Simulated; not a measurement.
**Ta: single-point calculation**

The run: single-point calculation of Ta (P1, 4 atoms in the cell). Method and program: DFT PBE, scalar-relativistic, plane waves, PAW, no spin polarisation.

The structure derives from an entry of the Crystallography Open Database. It belongs to a series of runs on one base structure; here: all atoms moved at random, sigma 0.05 A a component, cell strained at random, sigma 0.01. Figures and captions count atoms from 1; the log counts them from 0 in places.

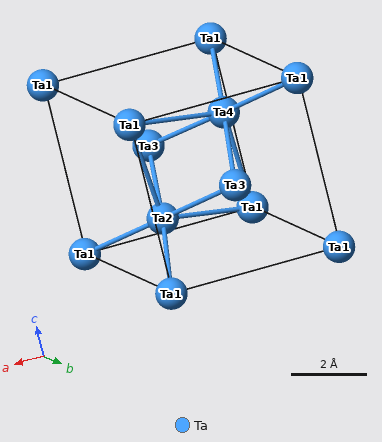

Fig. 1: The structure as given in the input (ball-and-stick view of the reduced cell, seen at an oblique angle; atoms are numbered from 1 in the order of the input).

Input
```yaml
crystal:
  lattice:
    - [-0.0518225407, -3.4260363541, 3.3568170076]
    - [3.2644760572, -3.3768016392, -0.0025878258]
    - [3.2781967113, 0.0163084799, 3.3213029468]
  atoms:
    - { symbol: Ta, position: [0.0098911662, 0.0203690086, -0.0210491715] }
    - { symbol: Ta, position: [0.2428209124, 0.2292969388, 0.2737033447] }
    - { symbol: Ta, position: [0.5051894962, 0.5048192251, 0.4931263577] }
    - { symbol: Ta, position: [0.7420984251, 0.7455148275, 0.7542194691] }
basis:
  ecutwfc: 420
kpoints:
  mp_grid: { grid: [10, 10, 10] }
hamiltonian:
  xc: pbe
scf:
  occupations: { method: gaussian, width: 0.15 }
output:
  forces: true
  stress: true
  eigenvalues: true
```

Run on 1 thread of Intel Xeon @ 2.50GHz (Skylake/Cascade Lake), 189 GiB of memory available, shared host.

Launched with:
```bash
dft run input.yaml --threads 1 --pin off --max-ram 2560MiB --backend cpu --events-out ev --progress --plain --runs-dir out
```

The program's output
```
Engine: dft, x86_64-unknown-linux-gnu
Pseudopotentials: kind: paw
Pseudopotential: Ta, paw, valence charge 13, recommended cutoff 420 eV (normal), Ta.paw
Functional definition: PBE
  parameter kappa = 0.804
  parameter beta = 0.06672455060314922
  exchange = pbe_x(kappa = kappa, mu = beta*pi^2/3)
  correlation = pbe_c(beta = beta)
Crystal: 4 atoms, lattice volume = 75.095 Å³
Basis set: ecut = 420 eV, 1451 PW (Γ), exchange–correlation on 72×64×64 points (8 copies of the dense FFT grid, shifted against one another)
Bands: 32, of which v1, the nominal top of the filled ones, is band 26 counted from 1 (25 counted from 0)
Symmetry: 1 space group operations
Space group: P1 (ITA 1), of the structure as read, at distance tolerance 4.2e-5 Å
k-points: 504 of 1000 (time reversal used)
Non-local potential: Ta, projectors of the file, l = 0: 3, l = 1: 2, l = 2: 2, l = 3: 1
PAW form: soft (Blöchl's): semilocal exchange-correlation on the pseudo side does not see the compensation charge
PAW one-centre angular grid: Ta, 590 points (default); XC on 64 Gauss nodes
Initial density: superposition of atomic densities (neutral atoms: chi_scale 0, normalization atom), corrected by the library's trained network
Initial wavefunctions: pseudopotential atomic-orbital guess
Functional: x = pbe(κ = 0.804, μ = 0.2195149727645171), c = pbe(β = 0.06672455060314922)
SCF iter   1: F=—  HF=-39728.784003 eV  |F-HF|=—  |Δ(HF+E_count)|=         —  Δρ=2.53e-3  dr2=3.81e-3  ethr=1.77e-3  ⟨swp⟩=4.2  Hψ=62970  notcnv=0
preconditioner: auto → Kerker (q_TF=auto, 2.566 Å⁻¹)  [metal: Δε(μ)=0.001 eV  Ē_g=4.224 eV  σ=0.150 eV  W_gap=0.00  n_scr=14 (ndim 8)  ℏωp=19.2 eV  f_vac=0.000  D(μ)=5.21/eV (n_scr^D=58)]
SCF iter   2: F=—  HF=-39728.783599 eV  |F-HF|=—  |Δ(HF+E_count)|=   4.04e-4  Δρ=1.49e-3  dr2=1.48e-3  ethr=7.33e-6  ⟨swp⟩=2.3  Hψ=29104  notcnv=0
SCF iter   3: F=—  HF=-39728.783613 eV  |F-HF|=—  |Δ(HF+E_count)|=   1.39e-5  Δρ=2.35e-4  dr2=7.80e-5  ethr=2.84e-6  ⟨swp⟩=2.0  Hψ=20977  notcnv=0
SCF iter   4: F=—  HF=-39728.783604 eV  |F-HF|=—  |Δ(HF+E_count)|=   9.45e-6  Δρ=1.02e-4  dr2=3.99e-6  ethr=1.50e-7  ⟨swp⟩=2.0  Hψ=20547  notcnv=0
SCF iter   5: F=—  HF=-39728.783605 eV  |F-HF|=—  |Δ(HF+E_count)|=   9.25e-7  Δρ=2.04e-5  dr2=2.56e-7  ethr=7.67e-9  ⟨swp⟩=3.0  Hψ=31148  notcnv=0
SCF iter   6: F=-39728.783605 eV  HF=-39728.783605 eV  |F-HF|=7.46e-9  |Δ(HF+E_count)|=   4.80e-8  Δρ=5.47e-6  dr2=1.67e-8  ethr=1.92e-10  ⟨swp⟩=6.6  Hψ=59197  notcnv=0
SCF 1 converged in 6 iterations: F = -39728.783605 eV  dr2 = 1.67e-8
  greatest PAW one-centre occupation: 0.999 electrons in one spin orbital (limit 2), on the Ta atom at site 1 (counted from 0), in its partial waves of l = 0
SCF converged after 6 iterations
Free energy (F): -39728.783605 eV
Harris-Foulkes:  -39728.783605 eV  (|F-HF|=7.46e-9)
Internal energy: -39728.724959 eV  (E = F + TS)
E sigma→0 (E₀):  -39728.754282 eV
Entropy (-TS):   -0.058646 eV (-14.661 meV/atom)
Fermi energy:    17.814888 eV
--- Per-component energies (eV) ---
  E_band       = -460.028754
  E_kinetic    = 1459.536238
  E_local      = -2301.364913  (includes V_loc(G=0)·N_el)
  E_nonlocal   = 58.228386
  E_hartree    = 794.365895
  E_xc         = -872.211600
  E_vxc        = -814.019289  (∫ρ·V_xc dr)
  E_paw        = -33585.930910  (= ΣΔE_a)
  E_vpaw       = -451.138882  (= ΣTr[D̂ρ^β])
  E_aug_tail   = 0.000617  (compensation charges beyond the density's cutoff)
  E_ewald      = -5281.348671
  E_smearing   = -0.058646  (= −TS)
  E_closure    = 0.000000  (closes the sum)
  Σ components = -39728.783605   (vs F -39728.783605, Δ=0.00e0)
--- Forces (eV/Å), atoms counted from 1 ---
  atom   1  Ta     0.14621183     1.42048546     0.54859222
  atom   2  Ta    -0.18779014    -1.35200764    -0.69673770
  atom   3  Ta     0.00314541     0.87297670     0.21458801
  atom   4  Ta     0.03843249    -0.94146711    -0.06644772
  max |Σ_I F_I| component: 1.26e-5 eV/Å
--- Stress (GPa, compression-positive) ---
       -1.369223      -1.251836       0.837876
       -1.251836      -5.668801       0.881986
        0.837876       0.881986      -2.640378
  P = ⅓ Tr σ = -3.2261 GPa (-32.261 kbar)
--- Band table (eV; the first three rows and the last of 504) ---
  k-point 0: bands = ["-49.4055", "-49.2977", "-49.2948", "-49.2241", "-16.2014", "-16.1598", "-16.1027", "-16.0898", "-16.0599", "-15.9146", "-15.9047", "-15.7614", "-15.7602", "-15.4342", "-15.3695", "-15.3603", "10.0502", "14.2000", "14.2216", "16.4153", "16.4296", "16.5158", "16.5400", "16.8050", "16.8444", "18.3186", "18.4325", "18.7989", "21.4321", "21.5873", "22.4391", "22.4521"]
  k-point 1: bands = ["-49.4020", "-49.2975", "-49.2959", "-49.2268", "-16.2039", "-16.1708", "-16.1148", "-16.1011", "-16.0654", "-15.9714", "-15.8441", "-15.7459", "-15.6906", "-15.4462", "-15.3948", "-15.3699", "10.2091", "14.2986", "14.3249", "16.0599", "16.3356", "16.4251", "16.6510", "16.8012", "16.9089", "18.2790", "18.5112", "18.7824", "21.3061", "21.4658", "22.3709", "22.4357"]
  k-point 2: bands = ["-49.3919", "-49.3007", "-49.2953", "-49.2345", "-16.2525", "-16.1803", "-16.1290", "-16.1127", "-16.0471", "-16.0123", "-15.7546", "-15.6964", "-15.6168", "-15.5039", "-15.4307", "-15.3837", "10.6674", "14.5823", "14.6235", "15.5752", "16.2268", "16.2973", "16.4160", "16.7486", "17.0050", "18.0743", "18.3358", "19.1554", "20.7373", "21.2575", "21.5557", "22.1807"]
  k-point 503: bands = ["-49.3397", "-49.3358", "-49.2782", "-49.2693", "-16.2466", "-16.2246", "-16.1364", "-16.1260", "-16.0929", "-16.0798", "-15.6170", "-15.5928", "-15.5424", "-15.5314", "-15.4700", "-15.4613", "13.2932", "13.3478", "15.9999", "16.0669", "16.1122", "16.1592", "16.3718", "16.4402", "16.7688", "16.8785", "16.9465", "17.0518", "21.4080", "21.4700", "21.6030", "21.6379"]
```

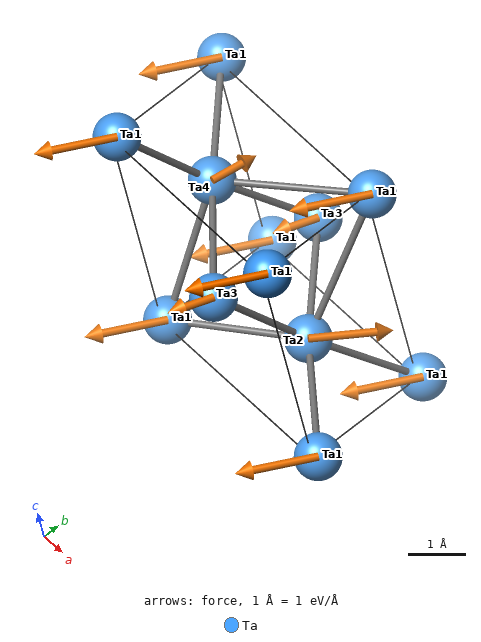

Fig. 2: Forces on the atoms as orange arrows (ball-and-stick view of the reduced cell, seen slightly off an axis; atoms are numbered from 1 in the order of the input). The largest act on Ta1, Ta2 (1.53 eV/Å); Ta4 (0.94 eV/Å); Ta3 (0.90 eV/Å). The geometry is not a stationary point of this energy.

Summary

| quantity | value |
| --- | --- |
| outcome | converged |
| space group (tolerance 0.01 Å) | P1 (1) |
| electrons treated | 52 |
| free energy | −39728.7836 eV |
| Fermi energy | 17.815 eV |
| gap on the k-point mesh | none (metallic) |
| pressure | −3.23 GPa |
| largest force (length of the vector) | 1.533 eV/Å |
| wall time | 2.7 min |
| peak memory | 1.1 GiB |

Remarks

Spin–orbit coupling is left out, which matters for Ta.
